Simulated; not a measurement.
# From PBE to G0W0: Te2Mo (P6_3/mmc), part 2 of 3

How far does one-shot GW move the PBE gap of Te2Mo (P6_3/mmc)?

PBE, then G0W0 on it, plane waves, PAW. Known limits of the many-body steps: finite bands, screening cutoff and k mesh; no spin-orbit coupling in G0W0.

So far. Step 2 (Bands along the symmetry lines): Over mesh and path the gap is 0.709 eV, from k = Γ to k = (0.200, 0.200, 0.000). The least direct gap found is 1.041 eV, at k = (0.333, 0.333, 0.000). On the 12×12×2 mesh alone the same run gives 0.760 eV, so that mesh misses an edge of PBE: 0.760 − 0.709 = +0.051 eV.

## (3) G0W0 on the 6×6×2 mesh

G0W0 replaces the xc potential by a self-energy built once from the orbitals of the start. Levels are corrected in the window of bands that the input names, at points of the mesh.

This step: G0W0 on PBE, plane waves, PAW.

File input.yaml:

```yaml
crystal:
  lattice:
    - [3.5182, 0.0, 0.0]
    - [-1.7591, 3.0468505756, 0.0]
    - [0.0, 0.0, 13.9736]
  atoms:
    - { symbol: Te, position: [0.3333333333, 0.6666666667, 0.621] }
    - { symbol: Te, position: [0.6666666667, 0.3333333333, 0.121] }
    - { symbol: Te, position: [0.3333333333, 0.6666666667, 0.879] }
    - { symbol: Te, position: [0.6666666667, 0.3333333333, 0.379] }
    - { symbol: Mo, position: [0.3333333333, 0.6666666667, 0.25] }
    - { symbol: Mo, position: [0.6666666667, 0.3333333333, 0.75] }
kpoints:
  mp_grid: { grid: [6, 6, 2] }
hamiltonian:
  xc: pbe
scf:
  occupations: { method: fixed }
gw:
  n_empty_bands: 962
  ecut_chi: 200.0
  qp_bands: [v2, c2]
  qp_kpoints: band_edges
  screening: { model: contour_deformation }
```

On the command line:

```
> dft run input.yaml --threads 3 --pin off --max-ram 64512MiB --backend cuda --events-out ev --progress --plain --runs-dir out --devices 1 --max-vram 24GiB  # rebuilt from the run's record
```

Numbers of over 12 decimals in the logs are rounded to 6 here.

The program printed:

```text
GPUs: using 1 of 1 available (devices: 1).
[...]
GPU FFT provider: cuFFT
GPU libraries: cuBLAS 13.8.1, cuFFT 12.4.0, cuSOLVER 12.3.2
Crystal: 6 atoms, lattice volume = 149.789 Å³
Basis set: ecut = 420 eV, 2909 PW (Γ)
Bands: 56, of which v1, the nominal top of the filled ones, is band 46 counted from 1 (45 counted from 0)
Symmetry: 24 space group operations
[...]
k-points: 14 of 72
[...]
GPU buffer pool allocated for 55296 grid points (all kernels)
[...]
SCF iter   1: F=—  HF=-37833.381216 eV  |F-HF|=—  |Δ(HF+E_count)|=         —  Δρ=4.19e-3  dr2=8.71e-3  ethr=1.77e-3  ⟨swp⟩=5.0  Hψ=2460  notcnv=0  defer=95
[...]
SCF iter   7: F=-37833.393800 eV  HF=-37833.393800 eV  |F-HF|=1.89e-8  |Δ(HF+E_count)|=   3.60e-7  Δρ=4.25e-6  dr2=3.42e-8  ethr=1.09e-10  ⟨swp⟩=10.9  Hψ=2886  notcnv=0
SCF 1 converged in 7 iterations: F = -37833.393800 eV  dr2 = 3.42e-8
[...]
NSCF: frozen V_eff on 14 k-points
the band table was solved once the SCF had ended and its energy, with any forces and stress, was formed, with the checks that follow a solve (3063 applications of the Hamiltonian). They found nothing against the state; the energy, forces and stress were not computed again (output.eigenvalues in the input reference)
[...]
G₀W₀ screening: q 1/14
[... further progress lines ...]
SCF converged after 7 iterations
Free energy (F): -37833.393800 eV
[...]
Internal energy: -37833.393800 eV  (E = F + TS)
E sigma→0 (E₀):  -37833.393800 eV
Fermi energy:    12.476785 eV
[...]
--- Band table (eV; the first three rows and the last of 14) ---
  k-point 0: bands = [... 42 lower, 11.4630, 11.4630, 12.1533, 12.4768, 15.3790, 15.3790, 15.5118, 15.5118, ... 6 higher]
  k-point 1: bands = [... 42 lower, 11.4454, 11.4454, 12.3955, 12.3955, 15.4167, 15.4167, 15.4167, 15.4167, ... 6 higher]
  k-point 2: bands = [... 42 lower, 11.2493, 11.4875, 12.0321, 12.1938, 14.2805, 14.5480, 14.5744, 14.8163, ... 6 higher]
  k-point 13: bands = [... 42 lower, 10.4828, 10.4828, 12.2673, 12.2673, 13.4563, 13.4563, 14.1035, 14.1035, ... 6 higher]
--- G₀W₀: contour deformation, 8 samples at zero and on the imaginary axis and 1 off it, 72 q-points, 962 empty bands' worth ---
  eigenvalues of the whole cell's RPA ε∞ on this k-mesh (on a slab, of 1 + 4πα/V) = 10.6509, 19.5214, 19.5214; static W/v taken at q = 0 is 0.054330
  bands read: the sum over 1008 bands ends inside a degenerate multiplet in 2 slots, whose members it reads at an even weight; the widest, k=1: bands 1007 to 1010 (counted from 1) at 2/4 each
  gw.qp_kpoints: band_edges: 13 of 14 stored k-points solved, in 1 pass; an edge of the gap read off the rows below is read off those points alone
    valence top: of the k-points left out ik 5 came nearest to being solved in a further pass, in band 46 (counted from 1, as in the quasiparticle table): it holds the edge there only if its correction is more favourable than any solved in that band by at least 0.763 eV; those differ by 0.474 eV
    conduction bottom: of the k-points left out ik 5 came nearest to being solved in a further pass, in band 47 (counted from 1, as in the quasiparticle table): it holds the edge there only if its correction is more favourable than any solved in that band by at least 0.462 eV; those differ by 0.291 eV
    ik  band        ε_KS         Σx   Σc(E_QP)       V_xc       Z   E_QP_lin       E_QP  E_QP is
     0    45     12.1533   -16.2237     0.9512   -14.7039  0.7655    11.5777    11.5848  root
     0    46     12.4768   -18.8277     0.1694   -18.5220  0.7211    12.3402    12.3405  root
     0    47     15.3790   -12.6210    -4.2317   -16.8236  0.7288    15.3499    15.3498  root
     0    48     15.3790   -12.6210    -4.2317   -16.8236  0.7288    15.3499    15.3498  root
     1    45     12.3955   -18.2145     0.3726   -17.6124  0.7307    12.1652    12.1660  root
     1    46     12.3955   -18.2145     0.3726   -17.6124  0.7307    12.1652    12.1660  root
     1    47     15.4167   -12.5953    -4.2582   -16.8153  0.7259    15.3785    15.3785  root
     1    48     15.4167   -12.5953    -4.2582   -16.8153  0.7259    15.3785    15.3785  root
     2    45     12.0321   -18.6367     0.4897   -17.9967  0.7191    11.8814    11.8818  root
     2    46     12.1938   -16.2987     0.8765   -14.8737  0.7660    11.6392    11.6453  root
     2    47     14.2805   -13.0711    -4.1615   -17.2426  0.7245    14.2904    14.2904  root
     2    48     14.5480   -13.5327    -4.2242   -17.8596  0.7388    14.6509    14.6507  root
     3    45     12.0781   -17.8981     0.6073   -17.0180  0.7336    11.8039    11.8053  root
     3    46     12.0781   -17.8981     0.6073   -17.0180  0.7336    11.8039    11.8053  root
     3    47     14.4364   -13.2857    -4.1982   -17.5145  0.7247    14.4670    14.4669  root
     3    48     14.4364   -13.2857    -4.1982   -17.5145  0.7247    14.4670    14.4669  root
     4    45     11.5764   -17.8902     1.0235   -16.5541  0.7290    11.2608    11.2638  root
     4    46     11.7222   -18.2412     0.8799   -17.0914  0.7284    11.4504    11.4523  root
     4    47     13.5958   -14.0358    -4.1512   -18.3238  0.7159    13.7330    13.7326  root
     4    48     13.9727   -14.3824    -4.0603   -18.5414  0.7143    14.0717    14.0714  root
     6    45     11.8745   -16.5397     0.9172   -15.1507  0.7535    11.3975    11.4028  root
     6    46     12.1636   -17.0046     0.7542   -15.8132  0.7548    11.7226    11.7264  root
     6    47     13.7445   -16.0700    -4.3182   -20.6409  0.6958    13.9989    13.9972  root
     6    48     13.8032   -15.8020    -4.3555   -20.3909  0.6970    14.0381    14.0366  root
     7    45     12.0178   -16.7620     0.8337   -15.4738  0.7544    11.5589    11.5633  root
     7    46     12.0178   -16.7620     0.8337   -15.4738  0.7544    11.5589    11.5633  root
     7    47     13.7688   -15.9518    -4.3355   -20.5323  0.6963    14.0154    14.0138  root
     7    48     13.7688   -15.9518    -4.3355   -20.5323  0.6963    14.0154    14.0138  root
     8    45     11.6514   -18.9615     0.8355   -18.0162  0.7043    11.5413    11.5417  root
     8    46     11.8009   -19.0979     0.7590   -18.2049  0.7114    11.6664    11.6668  root
     8    47     13.3028   -13.1002    -3.6821   -16.8362  0.7348    13.3566    13.3566  root
     8    48     14.0464   -13.5678    -4.1390   -17.7758  0.7188    14.1156    14.1154  root
     9    45     11.7547   -18.9425     0.8000   -17.9955  0.7118    11.6072    11.6078  root
     9    46     11.7547   -18.9425     0.8000   -17.9955  0.7118    11.6072    11.6078  root
     9    47     13.5962   -13.5441    -3.8395   -17.4682  0.7321    13.6809    13.6807  root
     9    48     13.5962   -13.5441    -3.8395   -17.4682  0.7321    13.6809    13.6807  root
    10    45     11.9025   -17.6191     0.5343   -16.9074  0.7185    11.7245    11.7252  root
    10    46     12.0883   -18.1807     0.4359   -17.5799  0.7199    11.9228    11.9233  root
    10    47     13.5191   -14.2246    -3.9869   -18.3499  0.7159    13.6579    13.6575  root
    10    48     13.9718   -15.7208    -4.5650   -20.4942  0.6891    14.1819    14.1803  root
    11    45     11.9951   -17.9299     0.4840   -17.2784  0.7189    11.8270    11.8275  root
    11    46     11.9951   -17.9299     0.4840   -17.2784  0.7189    11.8270    11.8275  root
    11    47     13.7622   -14.5700    -4.1343   -18.8471  0.7109    13.9056    13.9051  root
    11    48     13.7622   -14.5700    -4.1343   -18.8471  0.7109    13.9056    13.9051  root
    12    45     12.1713   -17.8470     0.2171   -17.5288  0.7134    12.0701    12.0703  root
    12    46     12.4105   -18.5644     0.0341   -18.4557  0.7130    12.3358    12.3359  root
    12    47     13.4493   -15.3409    -4.1103   -19.6439  0.7039    13.6428    13.6420  root
    12    48     13.4493   -15.3409    -4.1103   -19.6439  0.7039    13.6428    13.6420  root
    13    45     12.2673   -18.0639     0.1234   -17.8507  0.7139    12.1775    12.1776  root
    13    46     12.2673   -18.0639     0.1234   -17.8507  0.7139    12.1775    12.1776  root
    13    47     13.4563   -15.3359    -4.1139   -19.6408  0.7041    13.6480    13.6472  root
    13    48     13.4563   -15.3359    -4.1139   -19.6408  0.7041    13.6480    13.6472  root
```

The job ended after 64 s (1 × NVIDIA H100 80GB HBM3 (shared by 3 runs) with 3 threads of AMD EPYC 7R13 (Zen 3), shared host; peak memory 4.2 GiB; 2.1 min of CPU time).

This step gave:

- bands summed: 1008
- RPA ε∞ on this mesh (eigenvalues): 10.65, 19.52, 19.52
- plane waves in the screening matrix: 939
- q-points in the mesh: 72
- G0W0 gap over the corrected points: 1.016 eV
- k of the valence top: 0, 0, 0
- k of the conduction bottom: 0.1667, 0.1667, 0
- starting gap on the mesh: 0.8260 eV
- Z at the valence top: 0.7211
- Z at the conduction bottom: 0.7348
- least direct G0W0 gap over the corrected points: 1.306 eV

Over 13 of 14 irreducible mesh points the G0W0 gap is 1.016 eV, from k = Γ to k = (0.167, 0.167, 0.000). The PBE gap of this run on the mesh is 0.826 eV. The two states that bound the G0W0 gap lie that far apart at the start, so the correction of the gap is 1.016 − 0.826 = +0.190 eV. The start of this run differs from the step before in mesh (12×12×2 and 6×6×2).

Labels follow the order of the start: v1 is the top filled band, c1 the lowest empty one; levels that stay degenerate share a row, the window can cut a multiplet, doubted levels are not marked in this list, bands outside the window were not corrected, and the list may be a part of the corrected levels. The levels before and after the correction (eV, zero at the valence-band top of each column):

```
           conduction bottom  valence top
Kohn-Sham               0.83         0.00
     G0W0               1.02         0.00
```

```
                        level  occupation  energy (eV)
Kohn-Sham                Γ v2           2       -0.323
Kohn-Sham                Γ v1           2        0.000
Kohn-Sham             Γ c1-c2           0        2.902
Kohn-Sham  (0.167 0.167 0) v2           2       -0.825
Kohn-Sham  (0.167 0.167 0) v1           2       -0.676
Kohn-Sham  (0.167 0.167 0) c1           0        0.826
Kohn-Sham  (0.167 0.167 0) c2           0        1.570
     G0W0                Γ v2           2       -0.756
     G0W0                Γ v1           2        0.000
     G0W0             Γ c1-c2           0        3.009
     G0W0  (0.167 0.167 0) v2           2       -0.799
     G0W0  (0.167 0.167 0) v1           2       -0.674
     G0W0  (0.167 0.167 0) c1           0        1.016
     G0W0  (0.167 0.167 0) c2           0        1.775
```

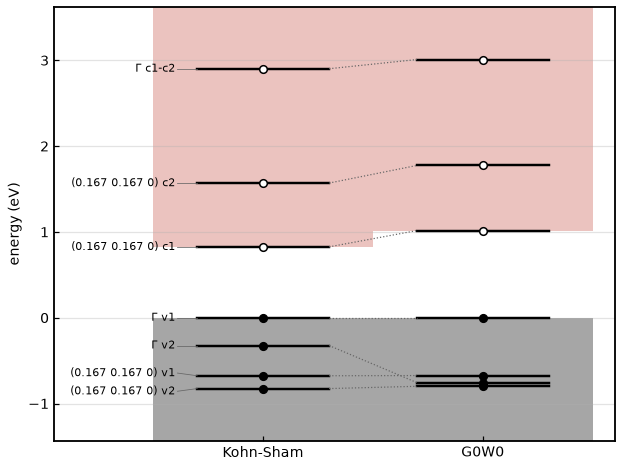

Levels before and after the correction. Shaded: valence and conduction bands. Filled marks are occupied levels, open marks empty ones.

The parts of the quasiparticle energy for the two states that bound the G0W0 gap, in eV on the run's own scale (QP = start + Σx + Σc − Vxc, with Σc at the quasiparticle energy):

```
             edge                      k  band   start       Σx      Σc      Vxc      Z      QP
      valence top                      Γ    46  12.477  −18.828   0.169  −18.522  0.721  12.341
conduction bottom  (0.167, 0.167, 0.000)    47  13.303  −13.100  −3.682  −16.836  0.735  13.357
```

(Part 2 of 3 ends here.)

[Paths, hosts, dates, memory and timing lines, banners, echoed tables and standing remarks are left out of the program output.]

[Logs are printed without paths, hosts, clocks, repeated set-up lines and the standing remarks that a program may print on its own settings, such as how far it seeks lower states.]

[Runs of the session that timed out or met a known fault of the program may be left out.]

[Cells called generated may have been cut or substituted from an entry of the Crystallography Open Database or the Materials Project.]

[Hosts, paths, dates, database ids (printed as entryN), source tags and the programs' standing remarks are cut or masked in the printed files.]

[Where an RPA ε∞ is given, it is that of the G0W0 mesh and is not shown converged in it. Names of k-points follow the symmetry that the program found, which can be lower than the space group named. Band edges on a path are those of the sampled points; other points can move an edge, and change direct to indirect where valleys lie close.]

[Hybrid gaps are those of their k-mesh and are not shown converged in it.]
